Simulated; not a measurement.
# Lu₂CdS₄: crystal structure

Lu₂CdS₄ (space group Fd3̄m, No. 227), with a = 11.060 Å. Cell and atoms were relaxed with r²SCAN.

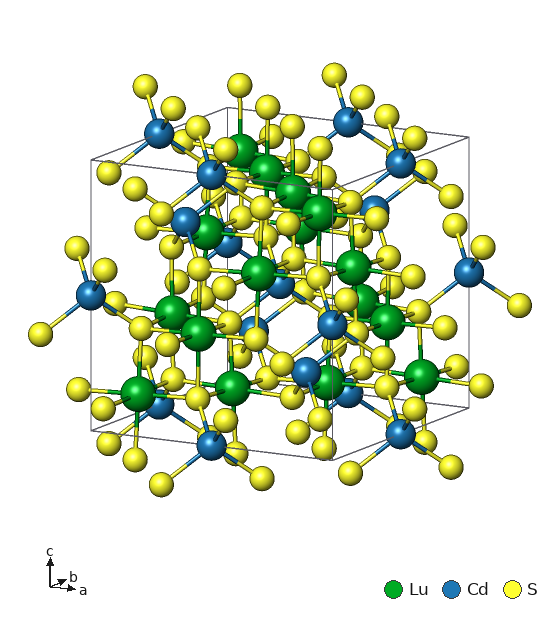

Thin lines mark the conventional cell. Atoms beyond the cell are drawn where they complete the neighbours of those inside.

Around each Lu lie six S, at the corners of an octahedron, 2.68 Å away. Around each Cd lie four S, at the corners of a regular tetrahedron, 2.55 Å away. The LuS₆ octahedra share edges with one another. No two CdS₄ tetrahedra have an atom in common. Each S is bound to one Cd and three Lu. Taken together, the bonds run through the whole crystal in three dimensions.

The conventional cell holds 8 formula units in 1352.8 Å³, which makes a density of 5.80 g/cm³. The structure is taken as given: this run doesn't tell whether it is the form that the compound takes at room conditions.

The run (cell relaxation, r2SCAN, Lu2CdS4, 14 atoms, k-mesh 4×4×4, cutoff 500 eV) took 35 s on 4 threads of Arm Neoverse V2, shared host.
